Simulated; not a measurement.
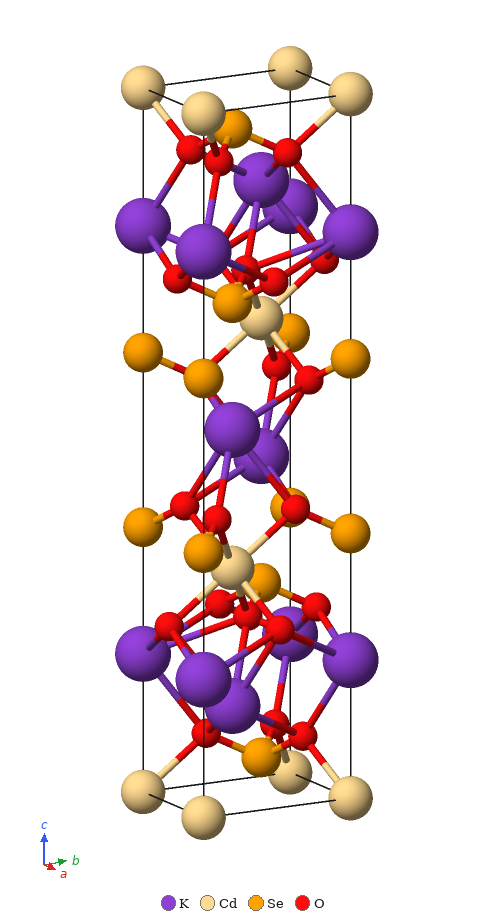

Drawn in the ball-and-stick manner and seen slightly off an axis. The conventional unit cell is outlined; an atom on or near a face, edge or corner is repeated at each equivalent position. Cell: a = 5.71 Å, b = 5.71 Å, c = 18.99 Å, α = 90.00°, β = 90.00°, γ = 120.00°.

About the cell: it is a measured structure from the Crystallography Open Database, scaled to 100.7 % of the listed volume, and it is unrelaxed. An electronic-structure calculation with the program was run on it.

**Give a description of the structure.**

This is K2CdSe2O6. Its lattice is rhombohedral (trigonal R), its space group R-3m (No. 166). One cell contains 6 K, 3 Cd, 6 Se, 18 O, 33 atoms in all. Coordination numbers (contacts within bonding distance): K 9, Cd 6, Se 3 and O 5.

Computed with DFT, PAW plane waves, LDA. Settings: an energy cutoff of 420 eV, k-points about 0.25 Å⁻¹ apart, Fermi-Dirac smearing of 0.05 eV, no spin polarisation.

**Predict the gap.**

An insulator at this level, with a gap of 3.59 eV on the k-mesh.

**How are the electrons shared out in a Bader analysis?**

K +0.85 e; Cd +1.24 e; Se +1.89 e; O -1.12 e.

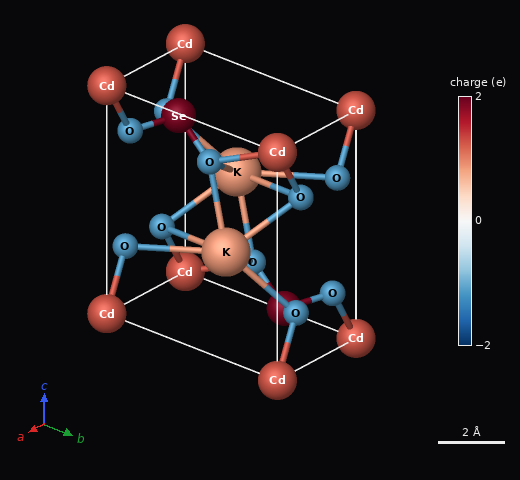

The atoms coloured by those charges. The run's cell of 11 atoms is drawn, so axes and origin can differ from the first picture.

**Has the structure come to rest?**

No. The largest force is 0.64 eV/Å, on Se. The pressure is -2.4 GPa, so the cell would contract.

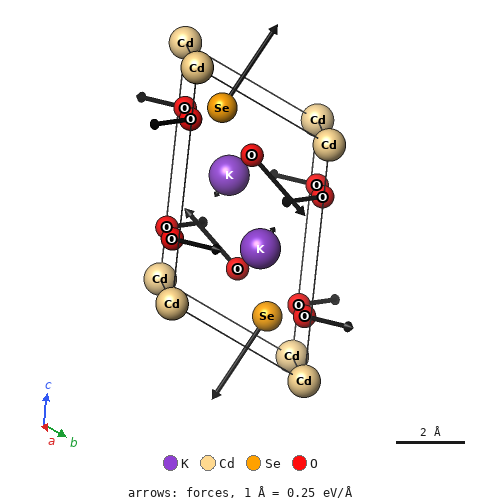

The forces as arrows. The run's cell of 11 atoms is drawn, so axes and origin can differ from the first picture.

Timing: the run behind this (11 atoms in its input) needed 2.3 min of wall time on one thread (processor not recorded). The program was a development build.
